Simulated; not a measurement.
# WS2: P on a S site, part 2 of 3

What does P on a S site do to the electrons of WS2 (P-3m1 host)? The defect is relaxed in a supercell and its densities are compared with the perfect crystal's.

DFT PBE, scalar-relativistic, plane waves, PAW. The steps go on from the part before.

### Step 4. The neutral defect

File input.yaml:

```yaml
crystal:
  lattice:
    - [9.549626, 0.0, 0.0]
    - [-4.774813, 8.270218, 0.0]
    - [0.0, 0.0, 23.668763]
  atoms:
    - { symbol: W, position: [0.1111199688, 0.2222921913, 0.6439509703] }
    - { symbol: W, position: [0.1111298033, 0.555634267, 0.6439498049] }
    - { symbol: W, position: [0.1111255686, 0.8889548254, 0.6439497096] }
    - { symbol: W, position: [0.4444604711, 0.2223011792, 0.6439462367] }
    - { symbol: W, position: [0.4444692828, 0.5556234187, 0.6439593267] }
    - { symbol: W, position: [0.4444497366, 0.8889469813, 0.6439485399] }
    - { symbol: W, position: [0.7777946624, 0.222294778, 0.6439460732] }
    - { symbol: W, position: [0.7777979248, 0.5556294843, 0.6439465019] }
    - { symbol: W, position: [0.777791056, 0.8889382526, 0.6439555181] }
    - { symbol: W, position: [0.2212452601, 0.1118465586, 0.3561217481], spin: 0.2 }
    - { symbol: W, position: [0.2213522061, 0.4432748111, 0.3561187498], spin: 0.2 }
    - { symbol: W, position: [0.2215970601, 0.7777303672, 0.3563476801] }
    - { symbol: W, position: [0.5555953711, 0.1117329991, 0.3563743006] }
    - { symbol: W, position: [0.5559273989, 0.4449182502, 0.355951819] }
    - { symbol: W, position: [0.5554488074, 0.7776447987, 0.3563459744] }
    - { symbol: W, position: [0.8900720404, 0.1120451994, 0.3560865034], spin: 0.2 }
    - { symbol: W, position: [0.8883379662, 0.4449408725, 0.355967099] }
    - { symbol: W, position: [0.8883866524, 0.7773648278, 0.3559995366] }
    - { symbol: P, position: [0.1109657414, 0.222399098, 0.28731943], spin: 0.2 }
    - { symbol: S, position: [0.1109913026, 0.5553969902, 0.2898464859] }
    - { symbol: S, position: [0.1109319325, 0.889374413, 0.2898327011] }
    - { symbol: S, position: [0.4437487418, 0.2222142824, 0.2898450896] }
    - { symbol: S, position: [0.4437279014, 0.5553470966, 0.2898466658] }
    - { symbol: S, position: [0.4442485908, 0.8890445581, 0.2901336019] }
    - { symbol: S, position: [0.7778534151, 0.2223145548, 0.2898149568] }
    - { symbol: S, position: [0.7775980048, 0.5558561743, 0.2894976647] }
    - { symbol: S, position: [0.777795757, 0.8894540787, 0.2898496587] }
    - { symbol: S, position: [0.2222448465, 0.1111929487, 0.5775691333] }
    - { symbol: S, position: [0.2222563604, 0.444529958, 0.5775759582] }
    - { symbol: S, position: [0.2222516486, 0.7778504969, 0.577557427] }
    - { symbol: S, position: [0.5555788342, 0.111180098, 0.5775674609] }
    - { symbol: S, position: [0.5555674097, 0.4445160294, 0.5775648936] }
    - { symbol: S, position: [0.5555719908, 0.7778394221, 0.5775740193] }
    - { symbol: S, position: [0.8888771079, 0.1111599747, 0.5775749321] }
    - { symbol: S, position: [0.8889056199, 0.4445011275, 0.5775638126] }
    - { symbol: S, position: [0.8889018248, 0.7778545589, 0.5775600206] }
    - { symbol: S, position: [0.1108503494, 0.2223460942, 0.4227976838] }
    - { symbol: S, position: [0.1097811814, 0.5553313871, 0.422395373] }
    - { symbol: S, position: [0.1097861877, 0.8883220603, 0.4223904595] }
    - { symbol: S, position: [0.4448549497, 0.2234045838, 0.4223650695] }
    - { symbol: S, position: [0.4448705664, 0.5552919317, 0.4223964209] }
    - { symbol: S, position: [0.4442854772, 0.8890422694, 0.4224512977] }
    - { symbol: S, position: [0.7779897004, 0.2235320158, 0.422348994] }
    - { symbol: S, position: [0.7775367141, 0.555729925, 0.4223322125] }
    - { symbol: S, position: [0.7779206178, 0.88848621, 0.4223424402] }
    - { symbol: S, position: [0.2222358016, 0.1111801014, 0.7103387341] }
    - { symbol: S, position: [0.222232876, 0.4445138477, 0.7103450046] }
    - { symbol: S, position: [0.2222351468, 0.7778495888, 0.7103411219] }
    - { symbol: S, position: [0.5555674832, 0.1111813181, 0.7103420906] }
    - { symbol: S, position: [0.5555863921, 0.4445128555, 0.7103444821] }
    - { symbol: S, position: [0.5555703654, 0.7778463149, 0.710348812] }
    - { symbol: S, position: [0.8889059084, 0.1111787871, 0.7103447663] }
    - { symbol: S, position: [0.8889059762, 0.4445191079, 0.7103407877] }
    - { symbol: S, position: [0.8889127857, 0.7778398034, 0.7103406547] }
magnetization:
  spin_polarized: true
basis:
  ecutwfc: 420
  fft_grid_basis: typed
kpoints:
  mp_grid: { grid: [3, 3, 1] }
hamiltonian:
  xc: pbe
  pseudopotentials: { kind: paw }
scf:
  occupations: { method: gaussian, width: 0.05 }
output:
  forces: true
  stress: false
  eigenvalues: true
  bader: true
  write_density: true
  volumetric_format: npy
  populations: true
```

Started as:

```sh
$ dft run input.yaml --threads 8 --pin off --max-ram 16384MiB --backend cpu --events-out ev --progress --plain --runs-dir out
```

Standard output:

```text
Warning: RAYON_NUM_THREADS=8 ignored (pool sized by the plan → 8); use --threads N
Engine: dft, x86_64-unknown-linux-gnu
Pseudopotentials: kind: paw
Pseudopotential: W, paw, valence charge 14, recommended cutoff 420 eV (normal), W.paw
Pseudopotential: P, paw, valence charge 5, recommended cutoff 420 eV (normal), P.paw
Pseudopotential: S, paw, valence charge 6, recommended cutoff 420 eV (normal), S.paw
Functional definition: PBE
  parameter kappa = 0.804
  parameter beta = 0.06672455060314922
  exchange = pbe_x(kappa = kappa, mu = beta*pi^2/3)
  correlation = pbe_c(beta = beta)
Crystal: 54 atoms, lattice volume = 1869.299 Å³
Basis set: ecut = 420 eV, 36463 PW (Γ), exchange–correlation on 128×128×320 points (8 copies of the dense FFT grid, shifted against one another)
Bands: 288, of which v1, the nominal top of the filled ones, is band 234 counted from 1 (233 counted from 0)
Symmetry: 1 space group operations
Space group: P1 (ITA 1), of the structure as read, at distance tolerance 1.2e-4 Å
Magnetic group: BNS 1.1 (UNI 1), of the structure as read, at distance tolerance 1.2e-4 Å
k-points: 5 of 9 (time reversal used)
Non-local potential: W, projectors of the file, l = 0: 3, l = 1: 2, l = 2: 2, l = 3: 1
Non-local potential: P, projectors of the file, l = 0: 2, l = 1: 2, l = 2: 2
Non-local potential: S, projectors of the file, l = 0: 2, l = 1: 2, l = 2: 2
PAW form: soft (Blöchl's): semilocal exchange-correlation on the pseudo side does not see the compensation charge
PAW one-centre angular grid: W, 590 points (default); XC on 64 Gauss nodes
PAW one-centre angular grid: P, 110 points (default); XC on 64 Gauss nodes
PAW one-centre angular grid: S, 110 points (default); XC on 64 Gauss nodes
Starting moments: Σ|m| = 0.8 μB on 4 of 54 sites
Initial wavefunctions: pseudopotential atomic-orbital guess
Functional: x = pbe(κ = 0.804, μ = 0.2195149727645171), c = pbe(β = 0.06672455060314922)
SCF iter   1: F=—  HF=-219303.800672 eV  |F-HF|=—  |Δ(HF+E_count)|=         —  Δρ=1.72e-2 (↑1.72e-2 ↓1.70e-2)  dr2=2.49e1  dr2_m=1.64e-2  M=0.357 μB ∫|m|=0.395 μB  β_m=0.30  ethr=3.10e-3  ⟨swp⟩=8.0  Hψ=13397  notcnv=0
Mixer restart at iter 1: flushing history
preconditioner: auto → LDOS  [metal: Δε(μ)=0.046 eV  Ē_g=8.608 eV  σ=0.050 eV  W_gap=0.48  n_scr=334 (ndim 8)  ℏωp=15.4 eV  f_vac=0.436  D(μ)=14.15/eV (n_scr^D=50)]
spin=Collinear: LDOS preconditioning applied to the charge; magnetization (m = ρ↑ − ρ↓) channel mixes plain (no charge-response kernel on spin).
SCF iter   2: F=—  HF=-219298.330863 eV  |F-HF|=—  |Δ(HF+E_count)|=    5.47e0  Δρ=9.73e-3 (↑9.73e-3 ↓9.62e-3)  dr2=5.78e0  dr2_m=8.01e-3  M=0.478 μB ∫|m|=0.503 μB  β_m=0.41  ethr=3.10e-3  ⟨swp⟩=2.2  Hψ=4685  notcnv=0  defer=451
[... 19 lines left out ...]
SCF iter  22: F=—  HF=-219297.612445 eV  |F-HF|=—  |Δ(HF+E_count)|=   1.59e-8  Δρ=5.02e-7 (↑4.70e-7 ↓5.02e-7)  dr2=5.54e-8  dr2_m=1.39e-9  M=0.001 μB ∫|m|=0.002 μB  β_m=0.47  ethr=2.14e-11  ⟨swp⟩=13.3  Hψ=14980  notcnv=0
SCF iter  23: F=—  HF=-219297.612445 eV  |F-HF|=—  |Δ(HF+E_count)|=   1.72e-8  Δρ=3.34e-7 (↑3.34e-7 ↓3.14e-7)  dr2=2.57e-8  dr2_m=7.01e-10  M=0.001 μB ∫|m|=0.001 μB  β_m=0.39  ethr=1.19e-11  ⟨swp⟩=4.0  Hψ=7193  notcnv=0
SCF iter  24: F=-219297.612445 eV  HF=-219297.612445 eV  |F-HF|=4.42e-9  |Δ(HF+E_count)|=   1.95e-9  Δρ=2.24e-7 (↑1.90e-7 ↓2.24e-7)  dr2=1.27e-8  dr2_m=2.44e-10  M=0.000 μB ∫|m|=0.001 μB  ethr=5.50e-12  ⟨swp⟩=4.0  Hψ=7076  notcnv=0
SCF 1 converged in 24 iterations: F = -219297.612445 eV  dr2 = 1.27e-8
WARN: the starting moments were not kept: the SCF closed with an absolute magnetisation of 5.3e-4 μB, where they sum to 0.8 μB in size (4 sites). That is at most 0.1 of that sum. Measured as dr2_m measures the in/out step, that magnetisation stands 7.5e-9 eV from none, at or under the dr2_threshold of 1.0e-7 eV: it is no larger than a step whose dr2_m would equal this threshold. The system may hold no moment; this SCF shows only that its start led to no more than that. To try another start: raise the starting moments (crystal.atoms[].spin, magnetization.per_species, magnetization.initial_magnetization, or on a non-collinear deck that types none of these the spinor_matrix: blocks that start its atoms; where the total moment is fixed, keep their sum and leave initial_magnetization as it is; typed ones take the place of any that the run laid by itself, positive ones on a crystal's lanthanoids without a Hubbard term where scf.initial_density.shell_occupations: [] is typed) or, if the notice of its spin-set hold's release reads "site moments contracting" or "site moments show no strong build", lengthen the hold (scf.mixing.spin_hold: { on: { confirm: 4 } }). Each may lead to a state that holds a moment. A second SCF, from the converged charge density, with the starting moments and any scf.initial_density.shell_occupations laid on it anew, would have followed, and was not run: the deck does not ask for one (magnetization.retry_lost_moments is false, the default). To let it run, set magnetization.retry_lost_moments: true and run the deck again, where that key's refused combinations let it; where memory then withholds it, that run's warning says so.
SCF converged after 24 iterations
Magnetization: 0.0005 μB (233.5002 up, 233.4998 down)
Absolute magnetization: 0.0005 μB (∫|ρ↑−ρ↓|, with the PAW one-centre terms)
Spin contamination: 0.0000 ħ² per cell (⟨S²⟩ above its minimum at these occupations)
Per-site moments (μB) at R_I (Å): [(1.377257811449401e-6, 0.9973772437458839), (1.2172715636308359e-6, 0.997351991808515), (1.2200599271065995e-6, 0.9974134646697458), (1.2227651611996873e-6, 0.9973331278701766), (1.2124876464009518e-6, 0.9973658706087881), (1.3351783033350004e-6, 0.9973535364869751), (1.2225831420574216e-6, 0.9972995199838552), (1.1586643214390698e-6, 0.9974003201804993), (1.2210419524144657e-6, 0.9973699361432065), (2.9294731585937654e-5, 0.9958163771335595), (2.940722611366836e-5, 0.9959239406283648), (2.1291956290866576e-5, 0.9957039673228546), (2.1377561012084226e-5, 0.9952521247196222), (1.6177066208665352e-5, 0.9957289277630714), (2.132440588713308e-5, 0.9955895899650901), (2.9222663737668864e-5, 0.9957416813079036), (1.6127165311523334e-5, 0.9952741347300553), (1.60849728941972e-5, 0.9953069677019881), (3.7205157636870415e-5, 1.0092794115945887), (2.2319660389135418e-6, 0.9968509649867956), (2.2208560089782255e-6, 0.9968608291801079), (2.2436014576361168e-6, 0.9968942015102189), (2.2422043678220647e-6, 0.99668845307182), (-2.5025885392599362e-8, 0.9972869313035743), (2.238928484458569e-6, 0.9969795330049924), (1.3655187126608373e-6, 0.9962945421672611), (2.2377824038905037e-6, 0.997104172258581), (7.332910863897275e-7, 0.9973331278701766), (7.364461280356427e-7, 0.997351991808515), (8.785462872592814e-7, 0.9973765434237729), (8.785374006272861e-7, 0.9973432290009692), (8.780963572335246e-7, 0.997357980619618), (8.800652955963884e-7, 0.9973535364869751), (7.325153979431482e-7, 0.9972995199838552), (8.78002900868656e-7, 0.9973417600701394), (8.756004399557841e-7, 0.9973949670119041), (-9.452606752830188e-7, 0.9957416813079036), (1.917691595250384e-6, 0.9956578958397024), (1.9259864069390642e-6, 0.9953069677019881), (1.9433323005812814e-6, 0.9953985442885871), (1.9282032921725873e-6, 0.9956231206454527), (2.2379351510446072e-6, 0.9965079604279466), (1.93946087407286e-6, 0.9952521247196222), (1.708653648546152e-6, 0.9955458433072575), (1.9302111804864375e-6, 0.9954886512603491), (-1.1363094974375644e-7, 0.9974326509670669), (-1.0752249714753876e-7, 0.9974414169202666), (-9.76792120035459e-8, 0.9974218124418166), (-1.0551373095604109e-7, 0.9974812602486776), (-1.2280791901598136e-7, 0.9974154532147499), (-9.309212840204932e-8, 0.9974305034866843), (-1.1587105726882269e-7, 0.9974349814593753), (-1.2788609673477404e-7, 0.9974424550430937), (-1.202432864020471e-7, 0.9973959040800089)]
Free energy (F): -219297.612445 eV
Harris-Foulkes:  -219297.612445 eV  (|F-HF|=4.42e-9)
Internal energy: -219297.593627 eV  (E = F + TS)
E sigma→0 (E₀):  -219297.603036 eV
Entropy (-TS):   -0.018818 eV (-0.348 meV/atom)
Fermi energy:    3.023567 eV
--- Per-component energies (eV) ---
  E_band       = -7166.129005
  E_kinetic    = 11938.799134
  E_local      = -257145.482686  (includes V_loc(G=0)·N_el)
  E_nonlocal   = 1036.433182
  E_hartree    = 123435.313728
  E_xc         = -8275.457060
  E_vxc        = -7433.166385  (∫ρ·V_xc dr)
  E_paw        = -175704.459421  (= ΣΔE_a)
  E_vpaw       = -2433.298688  (= ΣTr[D̂ρ^β])
  E_aug_tail   = -0.001058  (compensation charges beyond the density's cutoff)
  E_ewald      = 85417.260554
  E_smearing   = -0.018818  (= −TS)
  E_closure    = 0.000000  (closes the sum)
  Σ components = -219297.612445   (vs F -219297.612445, Δ=0.00e0)
--- Forces (eV/Å), atoms counted from 1 ---
  atom   1  W      0.00055916    -0.00001037    -0.00643488
  atom   2  W     -0.00013877    -0.00074089    -0.00585762
  atom   3  W      0.00034392     0.00023647    -0.00855328
  atom   4  W      0.00168806    -0.00079225    -0.00305547
  atom   5  W     -0.00050706    -0.00014446    -0.00696029
  atom   6  W      0.00120531     0.00202598    -0.00379864
  atom   7  W     -0.00023833    -0.00075066    -0.00071200
  atom   8  W      0.00033690    -0.00096919    -0.00591018
  atom   9  W     -0.00117589     0.00249151    -0.00579148
  atom  10  W     -0.00541019     0.01127355    -0.00739217
  atom  11  W     -0.00774105    -0.01702791     0.00470223
  atom  12  W     -0.00258882    -0.00136919     0.01686738
  atom  13  W     -0.00507401    -0.00771859    -0.00775286
  atom  14  W     -0.01509616    -0.01119497     0.01671373
  atom  15  W      0.00848903     0.00801874     0.01418869
  atom  16  W      0.00475360    -0.00122503    -0.00376776
  atom  17  W      0.01863168    -0.00650953     0.00103932
  atom  18  W     -0.00824421     0.01737881    -0.00622111
  atom  19  P     -0.00301020    -0.00011124    -0.01067712
  atom  20  S      0.00299753     0.00236976    -0.01905703
  atom  21  S      0.00386833     0.00627749    -0.01519865
  atom  22  S      0.00202189    -0.00208327    -0.01639688
  atom  23  S      0.00029034     0.00348676    -0.02612363
  atom  24  S     -0.00345192     0.00372750    -0.01917932
  atom  25  S     -0.00051789    -0.00137514    -0.01447462
  atom  26  S      0.00002348    -0.00747320    -0.01545374
  atom  27  S      0.00271916     0.00240533    -0.01901197
  atom  28  S     -0.00041718    -0.00130616    -0.00474809
  atom  29  S     -0.00040941    -0.00031204    -0.00534850
  atom  30  S     -0.00212701    -0.00054550    -0.00158580
  atom  31  S     -0.00126764     0.00019345    -0.00452134
  atom  32  S      0.00028969     0.00082668    -0.00312210
  atom  33  S      0.00063212    -0.00076928    -0.00468560
  atom  34  S      0.00147684     0.00017261    -0.00577563
  atom  35  S     -0.00057131     0.00183970    -0.00346804
  atom  36  S      0.00088409    -0.00076262    -0.00184881
  atom  37  S      0.00142973     0.00330432    -0.00651523
  atom  38  S      0.00204342     0.00170454    -0.00506738
  atom  39  S      0.00519652    -0.00072072     0.00473932
  atom  40  S      0.00133411     0.00514864     0.00456237
  atom  41  S      0.00432589     0.00124679    -0.00227908
  atom  42  S     -0.00699526     0.00022744    -0.00520990
  atom  43  S      0.00099260    -0.00208808     0.01182735
  atom  44  S     -0.00245952    -0.00120304    -0.00224017
  atom  45  S      0.00197668    -0.00661129     0.00936498
  atom  46  S      0.00009323     0.00032020     0.02285919
  atom  47  S     -0.00014655    -0.00011810     0.02238749
  atom  48  S      0.00012926    -0.00004991     0.02271777
  atom  49  S      0.00009445    -0.00000796     0.02076765
  atom  50  S     -0.00013127    -0.00030320     0.02232760
  atom  51  S     -0.00032987     0.00022149     0.02197583
  atom  52  S     -0.00081842    -0.00009153     0.02165328
  atom  53  S      0.00005922    -0.00034831     0.02196702
  atom  54  S     -0.00001852    -0.00016397     0.02357625
  max |Σ_I F_I| component: 4.11e-5 eV/Å
--- Band table (eV; the first three rows and the last of 10) ---
[... 4 lines left out ...]
--- Löwdin populations: 54 sites ---
  site symbol       q [e]    m [muB]
     0      W     13.5237     0.0000
     1      W     13.5238     0.0000
     2      W     13.5238     0.0000
     3      W     13.5238     0.0000
     4      W     13.5238     0.0000
     5      W     13.5238     0.0000
     6      W     13.5238     0.0000
     7      W     13.5239     0.0000
     8      W     13.5238     0.0000
     9      W     13.5464     0.0000
    10      W     13.5465     0.0000
    11      W     13.5213     0.0000
    12      W     13.5213     0.0000
    13      W     13.5127     0.0000
    14      W     13.5214     0.0000
    15      W     13.5464     0.0000
    16      W     13.5128     0.0000
    17      W     13.5128     0.0000
    18      P      5.1707     0.0001
    19      S      6.1086     0.0000
    20      S      6.1086     0.0000
    21      S      6.1088     0.0000
    22      S      6.1082     0.0000
    23      S      6.1164    -0.0000
    24      S      6.1088     0.0000
    25      S      6.1121     0.0000
    26      S      6.1090     0.0000
    27      S      6.1139     0.0000
    28      S      6.1139     0.0000
    29      S      6.1145     0.0000
    30      S      6.1145     0.0000
    31      S      6.1142     0.0000
    32      S      6.1144     0.0000
    33      S      6.1139     0.0000
    34      S      6.1142     0.0000
    35      S      6.1142     0.0000
    36      S      6.1184    -0.0000
    37      S      6.1291     0.0000
    38      S      6.1287     0.0000
    39      S      6.1289     0.0000
    40      S      6.1289     0.0000
    41      S      6.1208     0.0000
    42      S      6.1284     0.0000
    43      S      6.1145     0.0000
    44      S      6.1289     0.0000
    45      S      6.1173    -0.0000
    46      S      6.1173    -0.0000
    47      S      6.1172    -0.0000
    48      S      6.1174    -0.0000
    49      S      6.1173    -0.0000
    50      S      6.1173    -0.0000
    51      S      6.1173    -0.0000
    52      S      6.1173    -0.0000
    53      S      6.1172    -0.0000
  spilling = 0.009171 (of n_electrons = 467.000000)
--- Bader charges: 54 sites ---
  site symbol  charge [e]  shift [e]    m [muB]
     0      W      1.3793     0.0048     0.0000
     1      W      1.3791     0.0048     0.0000
     2      W      1.3791     0.0048     0.0000
     3      W      1.3792     0.0048     0.0000
     4      W      1.3792     0.0048     0.0000
     5      W      1.3792     0.0048     0.0000
     6      W      1.3792     0.0048     0.0000
     7      W      1.3791     0.0048     0.0000
     8      W      1.3792     0.0048     0.0000
     9      W      1.3066     0.0045     0.0000
    10      W      1.3066     0.0045     0.0000
    11      W      1.3828     0.0047     0.0000
    12      W      1.3830     0.0047     0.0000
    13      W      1.3928     0.0048     0.0000
    14      W      1.3831     0.0047     0.0000
    15      W      1.3067     0.0045     0.0000
    16      W      1.3930     0.0048     0.0000
    17      W      1.3931     0.0049     0.0000
    18      P     -0.5154     0.0019     0.0001
    19      S     -0.6898     0.0023     0.0000
    20      S     -0.6897     0.0023     0.0000
    21      S     -0.6898     0.0023     0.0000
    22      S     -0.6899     0.0024     0.0000
    23      S     -0.6911     0.0024     0.0000
    24      S     -0.6897     0.0023     0.0000
    25      S     -0.6867     0.0024     0.0000
    26      S     -0.6898     0.0023     0.0000
    27      S     -0.6842     0.0024     0.0000
    28      S     -0.6842     0.0024     0.0000
    29      S     -0.6847     0.0024     0.0000
    30      S     -0.6848     0.0024     0.0000
    31      S     -0.6845     0.0024     0.0000
    32      S     -0.6848     0.0024     0.0000
    33      S     -0.6843     0.0024     0.0000
    34      S     -0.6845     0.0024     0.0000
    35      S     -0.6845     0.0024     0.0000
    36      S     -0.7005     0.0024     0.0000
    37      S     -0.6981     0.0024     0.0000
    38      S     -0.6983     0.0024     0.0000
    39      S     -0.6983     0.0024     0.0000
    40      S     -0.6981     0.0024     0.0000
    41      S     -0.6952     0.0024     0.0000
    42      S     -0.6983     0.0024     0.0000
    43      S     -0.6889     0.0024     0.0000
    44      S     -0.6984     0.0024     0.0000
    45      S     -0.6882     0.0024     0.0000
    46      S     -0.6882     0.0024     0.0000
    47      S     -0.6882     0.0024     0.0000
    48      S     -0.6882     0.0024     0.0000
    49      S     -0.6882     0.0024     0.0000
    50      S     -0.6882     0.0024     0.0000
    51      S     -0.6882     0.0024     0.0000
    52      S     -0.6882     0.0024     0.0000
    53      S     -0.6882     0.0024     0.0000
  estimated error of the sums over rays = 4.0e-4 e
```

Wall time 3.3 min (8 threads of Intel Xeon 6975P-C (Granite Rapids), shared host); peak memory 12 GiB.

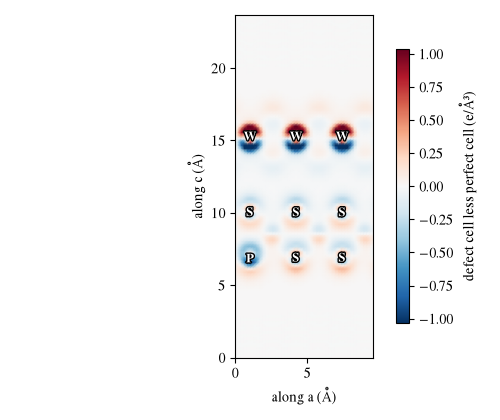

Density of the defect cell less that of the perfect one in a lattice plane of the grid's cell (edges 9.55 and 23.67 Å, at 0.222 of the third edge), which holds W and P and S; moved atoms show as pairs of gain and loss.

[end of part 2 of 3]
